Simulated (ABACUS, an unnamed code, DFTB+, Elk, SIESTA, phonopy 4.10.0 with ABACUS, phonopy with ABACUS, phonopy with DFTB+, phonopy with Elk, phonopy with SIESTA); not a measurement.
# Li2O (Fm-3m): zone-centre modes from displaced atoms

Aim: the zone-centre modes of Li2O (Fm-3m) from the forces on displaced atoms, in more than one program.

Program: ABACUS 3.10.1. Level of theory: DFT PBE, scalar-relativistic, plane waves, PseudoDojo norm-conserving pseudopotentials (first level). Results are calculated unless marked as measured.

## (1) The structure

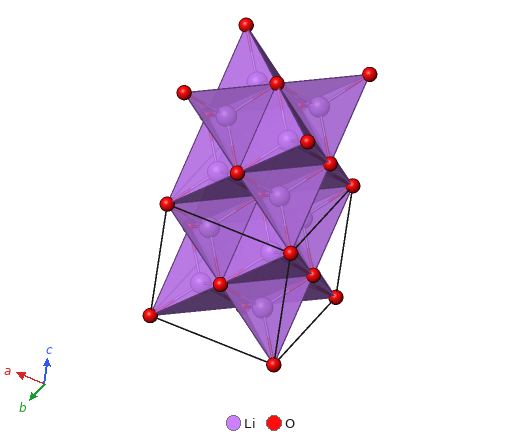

The cell as given, from a free direction (lithium purple, oxygen red). 1×1×2 cells are drawn. This picture shows the conventional cell, with its axes. Some periodic images of atoms are drawn too.

## (2) A first look

A cheap run with smearing and empty bands tells whether the crystal has a gap, which sets the smearing width and the k meshes later on.

This step: DFT PBE, scalar-relativistic, plane waves, PAW; PAW set soft_1 (unnamed code).

Contents of input.yaml:

```yaml
crystal:
  lattice:
    - [-2.305, 0.0, 2.305]
    - [0.0, 2.305, 2.305]
    - [-2.305, 2.305, 0.0]
  atoms:
    - { symbol: Li, position: [0.75, 0.75, 0.75] }
    - { symbol: Li, position: [0.25, 0.25, 0.25] }
    - { symbol: O, position: [0.0, 0.0, 0.0] }
kpoints:
  mp_grid: { grid: [6, 6, 6] }
hamiltonian:
  xc: pbe
  pseudopotentials: { kind: paw, paw: { folder: soft_1 } }
scf:
  occupations: { method: gaussian, width: 0.1 }
output:
  forces: true
  stress: true
  eigenvalues: true
```

Started as:

```
$ dft run input.yaml --threads 2 --pin off --max-ram 5120MiB --backend cpu --events-out ev --progress --plain --runs-dir out
```

Numbers of over 12 decimals in the logs are rounded to 6 here.

Log:

```text
Engine: dft, x86_64-unknown-linux-gnu
Pseudopotentials: kind: paw
Pseudopotential: Li, paw, valence charge 3, recommended cutoff 420 eV (normal), soft_1/Li.paw
Pseudopotential: O, paw, valence charge 6, recommended cutoff 420 eV (normal), soft_1/O.paw
Functional definition: PBE
  parameter kappa = 0.804
  parameter beta = 0.066725
  exchange = pbe_x(kappa = kappa, mu = beta*pi^2/3)
  correlation = pbe_c(beta = beta)
Crystal: 3 atoms, lattice volume = 24.493 Å³
Basis set: ecut = 420 eV, 531 PW (Γ), exchange–correlation on 48×48×48 points (8 copies of the dense FFT grid, shifted against one another)
Bands: 10, of which v1, the nominal top of the filled ones, is band 6 counted from 1 (5 counted from 0)
Symmetry: 48 space group operations
Space group: Fm-3m (ITA 225), of the structure as read, at distance tolerance 2.9e-5 Å
k-points: 16 of 216
Non-local potential: Li, projectors of the file, l = 0: 3, l = 1: 2, l = 2: 1
[...]
Σ components = -979.867682   (vs F -979.867682, Δ=0.00e0)
--- Forces (eV/Å), atoms counted from 1 ---
  atom   1  Li     0.00000000    -0.00000000     0.00000000
  atom   2  Li     0.00000000    -0.00000000    -0.00000000
  atom   3  O      0.00000000     0.00000000    -0.00000000
  max |Σ_I F_I| component: 3.70e-17 eV/Å
--- Stress (GPa, compression-positive) ---
        0.791052       0.000000       0.000000
       -0.000000       0.791052       0.000000
        0.000000       0.000000       0.791052
  P = ⅓ Tr σ = 0.7911 GPa (7.911 kbar)
--- Band table (eV; the first three rows and the last of 16) ---
  k-point 0: bands = ["-40.0226", "-39.6863", "-12.5261", "2.9250", "2.9250", "2.9250", "8.2374", "14.9064", "14.9064", "14.9064"]
  k-point 1: bands = ["-39.9966", "-39.7057", "-12.4743", "2.0838", "2.8032", "2.8032", "8.9407", "14.9041", "15.2427", "15.2427"]
  k-point 2: bands = ["-39.9284", "-39.7607", "-12.3624", "0.7278", "2.5794", "2.5794", "10.5067", "14.2232", "15.2922", "15.2922"]
  k-point 15: bands = ["-39.8636", "-39.8087", "-12.2465", "1.1937", "1.3759", "1.4827", "9.3918", "14.3162", "16.8090", "17.4088"]
[key lines of the parts left out:]
SCF converged after 6 iterations
Free energy (F): -979.867682 eV
Fermi energy:    5.427528 eV
```

The job ended after 11 s (2 threads of Intel Xeon 6975P-C (Granite Rapids), shared host; peak memory 0.28 GiB; 1.7 s of CPU time).

Worked out from the results:

| Quantity | Value |
| --- | --- |
| pressure | 0.7911 GPa |
| gap on the k-mesh | 5.005 eV |
| volume per atom | 8.164 Å³ |

A gap of 5.0 eV opens on this mesh, so the crystal is taken as an insulator; the start stands at 0.79 GPa.

## (3) Relaxing the cell, ABACUS PBE

A level has its own equilibrium cell, which is sought here; levels that aren't relaxed below take the first one's cell. Plane waves with PseudoDojo NC potentials: the basis doesn't move with the atoms and converges with the cutoff.

This step: DFT PBE, scalar-relativistic, plane waves, PseudoDojo norm-conserving pseudopotentials (ABACUS 3.10.1).

Contents of relax.py:

```python
import os
import numpy as np
from ase.io import read, write
import re
import subprocess
from ase.calculators.calculator import Calculator, all_changes
from ase.data import atomic_masses, atomic_numbers
from ase.units import Bohr, GPa
from ase.constraints import FixSymmetry
from ase.optimize import BFGS
from ase.filters import FrechetCellFilter

INPUT = """INPUT_PARAMETERS
calculation scf
basis_type pw
dft_functional pbe
ecutwfc 88.0
pseudo_dir ../pseudo
smearing_method gauss
smearing_sigma 0.002
scf_thr 1e-10
scf_nmax 200
mixing_type broyden
mixing_beta 0.5
symmetry 1
cal_force 1
cal_stress 1
"""
KPT = "K_POINTS\n0\nGamma\n8 8 8 0 0 0\n"


class Abacus(Calculator):
    implemented_properties = ['energy', 'free_energy', 'forces', 'stress']

    def calculate(self, atoms=None, properties=None, system_changes=all_changes):
        super().calculate(atoms, properties, system_changes)
        a, d = self.atoms, self.directory
        elements = list(dict.fromkeys(a.symbols))
        stru = 'ATOMIC_SPECIES\n' + ''.join(f'{e} {atomic_masses[atomic_numbers[e]]:.4f} {e}.upf\n' for e in elements)
        stru += f'\nLATTICE_CONSTANT\n{1 / Bohr:.10f}\n\nLATTICE_VECTORS\n' + ''.join('%.10f %.10f %.10f\n' % tuple(v) for v in a.cell)
        stru += '\nATOMIC_POSITIONS\nDirect\n'
        for e in elements:
            x = a.get_scaled_positions(wrap=False)[a.symbols == e]
            stru += f'\n{e}\n0.0\n{len(x)}\n' + ''.join('%.10f %.10f %.10f 1 1 1\n' % tuple(v) for v in x)
        os.makedirs(d, exist_ok=True)
        for name, text in (('INPUT', INPUT), ('KPT', KPT), ('STRU', stru)):
            open(f'{d}/{name}', 'w').write(text)
        subprocess.run('abacus > abacus.out', shell=True, cwd=d, check=True)
        log = open(f'{d}/OUT.ABACUS/running_scf.log').read()
        if 'convergence has not been achieved' in log:
            raise RuntimeError('SCF not converged')
        rows = lambda head, n, k: np.array([l.split()[-3:] for l in log.split(head)[-1].split('\n') if len(l.split()) == k and re.search(r'\d\.\d', l)][:n], float)
        self.results['energy'] = self.results['free_energy'] = float(re.findall(r'!FINAL_ETOT_IS\s+(\S+)', log)[-1])
        self.results['forces'] = rows('TOTAL-FORCE (eV/Angstrom)', len(a), 4)
        if 'TOTAL-STRESS' in log:
            self.results['stress'] = -rows('TOTAL-STRESS (KBAR)', 3, 3).flat[[0, 4, 8, 5, 2, 1]] * 0.1 * GPa


def calculator(label):
    return Abacus(directory=label)

atoms = read('POSCAR')
atoms.set_constraint(FixSymmetry(atoms, symprec=1e-3))
atoms.calc = calculator('relax')
opt = BFGS(FrechetCellFilter(atoms), trajectory='relax.traj')
if not opt.run(fmax=0.002, steps=80):
    raise RuntimeError('relaxation not converged')
print('cell', atoms.cell.cellpar().round(4), 'volume per atom', round(atoms.get_volume() / len(atoms), 4))
```

Contents of POSCAR:

```
Li O 
 1.0000000000000000
    -2.3050000000000002    0.0000000000000000    2.3050000000000002
     0.0000000000000000    2.3050000000000002    2.3050000000000002
    -2.3050000000000002    2.3050000000000002    0.0000000000000000
 Li  O  
   2   1
Direct
  0.7500000000000000  0.7500000000000000  0.7500000000000000
  0.2500000000000000  0.2500000000000000  0.2500000000000000
 -0.0000000000000000  0.0000000000000000 -0.0000000000000000
```

Started as:

```
$ OMP_NUM_THREADS=2 python relax.py
```

Log:

```text
Info: Local MPI proc number: 1,OpenMP thread number: 2,Total thread number: 2,Local thread limit: 96
Info: Local MPI proc number: 1,OpenMP thread number: 2,Total thread number: 2,Local thread limit: 96
Info: Local MPI proc number: 1,OpenMP thread number: 2,Total thread number: 2,Local thread limit: 96
      [clock times left out]
Step          Energy          fmax
BFGS:    0     -845.442979        0.033522
BFGS:    1     -845.443027        0.031503
BFGS:    2     -845.443399        0.000613
cell [ 3.2684  3.2684  3.2684 60.     60.     60.    ] volume per atom 8.2295
```

The steps of the relaxation:

```csv
step,energy less that of the first step (eV),volume (Å³)
1,0.0000,24.49
2,0.0000,24.50
3,-0.0004,24.69
```

```csv
"conventional cell, symmetrised",before,after,change
a (Å),4.610,4.622,+0.3 %
b (Å),4.610,4.622,+0.3 %
c (Å),4.610,4.622,+0.3 %
volume (Å³/atom),8.16,8.23,+0.8 %
```

Final coordinates:

```
Li O
1.0
    -2.31112    0.00000    2.31112
     0.00000    2.31112    2.31112
    -2.31112    2.31112    0.00000
Li O
2 1
Direct
  0.75000 0.75000 0.75000
  0.25000 0.25000 0.25000
  0.00000 0.00000 0.00000
```

Numbers from this step:

* volume per atom: 8.230 Å³

The cutoff is raised for this step, since the stress converges more slowly than the forces and a low one would shrink the cell.

## (4) Forces on displaced atoms, ABACUS PBE (own cell)

At the zone centre all cells move alike, so single atoms of the unit cell are moved, by 0.01 Å along the few directions that symmetry leaves unlike.

forces.py, as its differences from relax.py of step 3:

```diff
@@ -8,5 +8,3 @@
 from ase.units import Bohr, GPa
-from ase.constraints import FixSymmetry
-from ase.optimize import BFGS
-from ase.filters import FrechetCellFilter
+from glob import glob
 
@@ -16,3 +14,3 @@
 dft_functional pbe
-ecutwfc 88.0
+ecutwfc 72.0
 pseudo_dir ../pseudo
@@ -26,3 +24,3 @@
 cal_force 1
-cal_stress 1
+cal_stress 0
 """
@@ -61,8 +59,8 @@
 
-atoms = read('POSCAR')
-atoms.set_constraint(FixSymmetry(atoms, symprec=1e-3))
-atoms.calc = calculator('relax')
-opt = BFGS(FrechetCellFilter(atoms), trajectory='relax.traj')
-if not opt.run(fmax=0.002, steps=80):
-    raise RuntimeError('relaxation not converged')
-print('cell', atoms.cell.cellpar().round(4), 'volume per atom', round(atoms.get_volume() / len(atoms), 4))
+forces = []
+for name in sorted(glob('POSCAR-*')):
+    atoms = read(name, format='vasp')
+    atoms.calc = calculator(name.replace('POSCAR', 'disp'))
+    forces.append(atoms.get_forces())
+    print(name, 'energy', round(atoms.get_potential_energy(), 6), 'eV  largest force', round(float(abs(forces[-1]).max()), 5), 'eV/A', flush=True)
+np.save('forces.npy', np.array(forces))
```

Contents of POSCAR:

```
Li O 
 1.0000000000000000
    -2.3111184999999992    0.0000000000000000    2.3111184999999992
     0.0000000000000000    2.3111184999999996    2.3111184999999992
    -2.3111184999999992    2.3111184999999996    0.0000000000000000
 Li  O  
   2   1
Direct
  0.7500000000000000  0.7500000000000000  0.7500000000000000
  0.2500000000000000  0.2500000000000000  0.2500000000000000
 -0.0000000000000000  0.0000000000000000 -0.0000000000000000
```

Contents of displace.py:

```python
import phonopy
from phonopy.interface.calculator import read_crystal_structure, write_supercells_with_displacements

cell, info = read_crystal_structure('POSCAR', interface_mode='vasp')
ph = phonopy.Phonopy(cell, supercell_matrix=[1, 1, 1], primitive_matrix='P')
ph.generate_displacements(distance=0.01)
write_supercells_with_displacements('vasp', ph.supercell, ph.supercells_with_displacements)
ph.save('phonopy_disp.yaml')
print(len(ph.supercells_with_displacements), 'displaced supercells of', len(ph.supercell), 'atoms')
```

Started as:

```
$ python displace.py
$ OMP_NUM_THREADS=2 python forces.py
```

Log:

```text
Info: Local MPI proc number: 1,OpenMP thread number: 2,Total thread number: 2,Local thread limit: 96
POSCAR-001 energy -845.4336 eV  largest force 0.03333 eV/A
Info: Local MPI proc number: 1,OpenMP thread number: 2,Total thread number: 2,Local thread limit: 96
POSCAR-002 energy -845.433587 eV  largest force 0.03512 eV/A
```

Numbers from this step:

* net force left over, by displaced cell: 0, 0 eV/Å

The largest force components lie between 0.033 and 0.035 eV/Å.

## (5) Force constants by phonopy, ABACUS PBE (own cell)

Forces over shifts give the constants, symmetry fills in the rest, and the drift of the forces is removed so that the acoustic modes vanish at Γ.

Contents of phonons.py:

```python
import numpy as np
import phonopy

ph = phonopy.load('phonopy_disp.yaml', produce_fc=False, is_nac=False)
f = np.load('forces.npy')
ph.forces = f - f.mean(axis=1, keepdims=True)
ph.produce_force_constants()
ph.symmetrize_force_constants()
ph.run_qpoints([[0, 0, 0]])
print('THz', np.round(ph.qpoints.frequencies[0], 3))
ph.set_irreps([0, 0, 0], degeneracy_tolerance=0.05)
ph.show_irreps()
```

Started as:

```
$ python phonons.py
```

Log:

```text
THz [-0.     0.     0.    12.779 12.779 12.779 15.638 15.638 15.638]

-------------------------------
  Irreducible representations
-------------------------------
q-point: [0. 0. 0.]
Point group: m-3m
Point group at q-point: m-3m

Original rotation matrices:

     1         2         3         4         5         6
 --------  --------  --------  --------  --------  --------
  1  0  0  -1  0  0   1  1  1  -1 -1 -1   0  1  0   0 -1  0
  0  1  0   0 -1  0   0  0 -1   0  0  1   1  0  0  -1  0  0
  0  0  1   0  0 -1  -1  0  0   1  0  0  -1 -1 -1   1  1  1

     7         8         9        10        11        12
 --------  --------  --------  --------  --------  --------
  0  0 -1   0  0  1   0  0  1   0  0 -1  -1  0  0   1  0  0
  1  1  1  -1 -1 -1  -1 -1 -1   1  1  1   0 -1  0   0  1  0
  0 -1  0   0  1  0   1  0  0  -1  0  0   1  1  1  -1 -1 -1

    13        14        15        16        17        18
 --------  --------  --------  --------  --------  --------
 -1 -1 -1   1  1  1   0 -1  0   0  1  0   0  0  1   0  0 -1
  0  0  1   0  0 -1  -1  0  0   1  0  0   0  1  0   0 -1  0
  0  1  0   0 -1  0   0  0 -1   0  0  1  -1 -1 -1   1  1  1

    19        20        21        22        23        24
 --------  --------  --------  --------  --------  --------
 -1  0  0   1  0  0  -1 -1 -1   1  1  1   0 -1  0   0  1  0
  0  0 -1   0  0  1   1  0  0  -1  0  0   1  1  1  -1 -1 -1
  0 -1  0   0  1  0   0  0  1   0  0 -1  -1  0  0   1  0  0

    25        26        27        28        29        30
 --------  --------  --------  --------  --------  --------
  1  0  0  -1  0  0   1  1  1  -1 -1 -1   0  1  0   0 -1  0
 -1 -1 -1   1  1  1   0 -1  0   0  1  0   0  0  1   0  0 -1
  0  1  0   0 -1  0   0  0 -1   0  0  1   1  0  0  -1  0  0

    31        32        33        34        35        36
 --------  --------  --------  --------  --------  --------
  0  0 -1   0  0  1  -1 -1 -1   1  1  1   0 -1  0   0  1  0
[...]
37        38        39        40        41        42
 --------  --------  --------  --------  --------  --------
[...]
43        44        45        46        47        48
 --------  --------  --------  --------  --------  --------
[...]
Transformation matrix:

-0.500  0.000 -0.500
 0.000  0.500  0.500
 0.500  0.500  0.000

Rotation matrices after transformation matrix:

     E         i        C4        S4       C4^2       sgh
 --------  --------  --------  --------  --------  --------
[...]
C4        S4       C4^2       sgh       C2        sgd
 --------  --------  --------  --------  --------  --------
[...]
C4^2       sgh       C2        sgd       C3        S6
 --------  --------  --------  --------  --------  --------
[...]
C2        sgd       C3        S6        C4        S4
 --------  --------  --------  --------  --------  --------
[...]
C3        S6        C2        sgd       C3        S6
 --------  --------  --------  --------  --------  --------
[...]
C4        S4        C3        S6        C4        S4
 --------  --------  --------  --------  --------  --------
[...]
0  1  0   0 -1  0   0  0  1   0  0 -1   0  0  1   0  0 -1
  1  0  0  -1  0  0   1  0  0  -1  0  0   0 -1  0   0  1  0

    C3        S6        C2        sgd       C3        S6
 --------  --------  --------  --------  --------  --------
  0 -1  0   0  1  0  -1  0  0   1  0  0   0 -1  0   0  1  0
  0  0  1   0  0 -1   0  0  1   0  0 -1   0  0 -1   0  0  1
 -1  0  0   1  0  0   0  1  0   0 -1  0   1  0  0  -1  0  0

    C2        sgd       C3        S6        C4        S4
 --------  --------  --------  --------  --------  --------
 -1  0  0   1  0  0   0  1  0   0 -1  0   1  0  0  -1  0  0
  0  0 -1   0  0  1   0  0 -1   0  0  1   0  0 -1   0  0  1
  0 -1  0   0  1  0  -1  0  0   1  0  0   0  1  0   0 -1  0

Character table:

  1 (  -0.000): T1u
    ( 3,   0.0) ( 3, 180.0) ( 1,   0.0) ( 1, 180.0) ( 1, 180.0) ( 1,   0.0)
    ( 1,   0.0) ( 1, 180.0) ( 1, 180.0) ( 1,   0.0) ( 1, 180.0) ( 1,   0.0)
    ( 1, 180.0) ( 1,   0.0) ( 1, 180.0) ( 1,   0.0) ( 0,   0.0) ( 0,   0.0)
    ( 1, 180.0) ( 1,   0.0) ( 0,   0.0) ( 0,   0.0) ( 1,   0.0) ( 1, 180.0)
    ( 0,   0.0) ( 0,   0.0) ( 1, 180.0) ( 1,   0.0) ( 0,   0.0) ( 0,   0.0)
    ( 1,   0.0) ( 1, 180.0) ( 0,   0.0) ( 0,   0.0) ( 1,   0.0) ( 1, 180.0)
    ( 0,   0.0) ( 0,   0.0) ( 1, 180.0) ( 1,   0.0) ( 0,   0.0) ( 0,   0.0)
    ( 1, 180.0) ( 1,   0.0) ( 0,   0.0) ( 0,   0.0) ( 1,   0.0) ( 1, 180.0)

  4 (  12.779): T1u
    ( 3,   0.0) ( 3, 180.0) ( 1,   0.0) ( 1, 180.0) ( 1, 180.0) ( 1,   0.0)
    ( 1,   0.0) ( 1, 180.0) ( 1, 180.0) ( 1,   0.0) ( 1, 180.0) ( 1,   0.0)
    ( 1, 180.0) ( 1,   0.0) ( 1, 180.0) ( 1,   0.0) ( 0,   0.0) ( 0,   0.0)
    ( 1, 180.0) ( 1,   0.0) ( 0,   0.0) ( 0,   0.0) ( 1,   0.0) ( 1, 180.0)
    ( 0,   0.0) ( 0,   0.0) ( 1, 180.0) ( 1,   0.0) ( 0,   0.0) ( 0,   0.0)
    ( 1,   0.0) ( 1, 180.0) ( 0,   0.0) ( 0,   0.0) ( 1,   0.0) ( 1, 180.0)
    ( 0,   0.0) ( 0,   0.0) ( 1, 180.0) ( 1,   0.0) ( 0,   0.0) ( 0,   0.0)
    ( 1, 180.0) ( 1,   0.0) ( 0,   0.0) ( 0,   0.0) ( 1,   0.0) ( 1, 180.0)

  7 (  15.638): T2g
    ( 3,   0.0) ( 3,   0.0) ( 1, 180.0) ( 1, 180.0) ( 1, 180.0) ( 1, 180.0)
    ( 1, 180.0) ( 1, 180.0) ( 1, 180.0) ( 1, 180.0) ( 1,   0.0) ( 1,   0.0)
    ( 1, 180.0) ( 1, 180.0) ( 1,   0.0) ( 1,   0.0) ( 0,   0.0) ( 0,   0.0)
    ( 1,   0.0) ( 1,   0.0) ( 0,   0.0) ( 0,   0.0) ( 1, 180.0) ( 1, 180.0)
    ( 0,   0.0) ( 0,   0.0) ( 1,   0.0) ( 1,   0.0) ( 0,   0.0) ( 0,   0.0)
    ( 1, 180.0) ( 1, 180.0) ( 0,   0.0) ( 0,   0.0) ( 1, 180.0) ( 1, 180.0)
    ( 0,   0.0) ( 0,   0.0) ( 1,   0.0) ( 1,   0.0) ( 0,   0.0) ( 0,   0.0)
    ( 1,   0.0) ( 1,   0.0) ( 0,   0.0) ( 0,   0.0) ( 1, 180.0) ( 1, 180.0)
```

Worked out from the results:

```
highest optical zone-centre mode (no LO-TO term) : 521.6 cm⁻¹
lowest optical zone-centre mode                  : 426.2 cm⁻¹
```

No LO-TO term; unit eigenvectors of the mass-weighted matrix. The modes at Γ (shares of kinetic energy by element, %):

```csv
mode,frequency (cm⁻¹),symmetry,Li %,O %
1,0.0,T1u,46,54
2,0.0,T1u,46,54
3,0.0,T1u,46,54
4,426.2,T1u,54,46
5,426.2,T1u,54,46
6,426.2,T1u,54,46
7,521.6,T2g,100,0
8,521.6,T2g,100,0
9,521.6,T2g,100,0
```

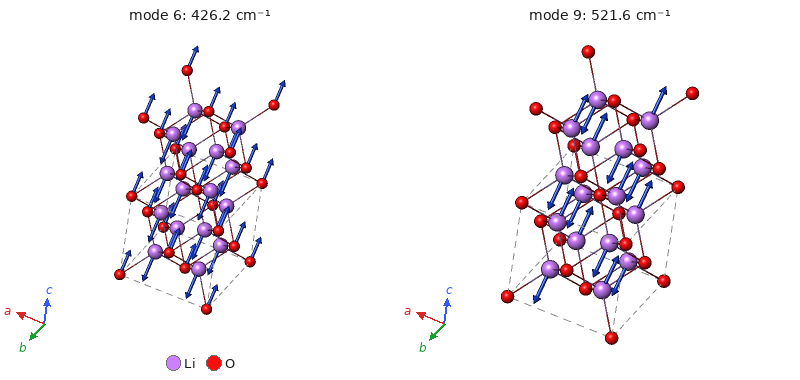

Displacement patterns of modes 6 and 9 at Γ; arrows are exaggerated. 1×1×2 conventional cells are drawn. Some periodic images of atoms are drawn too.

The lowest optical mode at Γ lies at 426 cm⁻¹.

[end of part 1 of 3]

[Host names and launcher messages were left out of these logs when they were recorded.]

[Logs are printed without paths, hosts, clocks, repeated set-up lines and the standing remarks that a program may print on its own settings, such as how far it seeks lower states.]

[Hosts, paths, dates, database ids (printed as entryN), source tags and the programs' standing remarks are cut or masked in the printed files.]
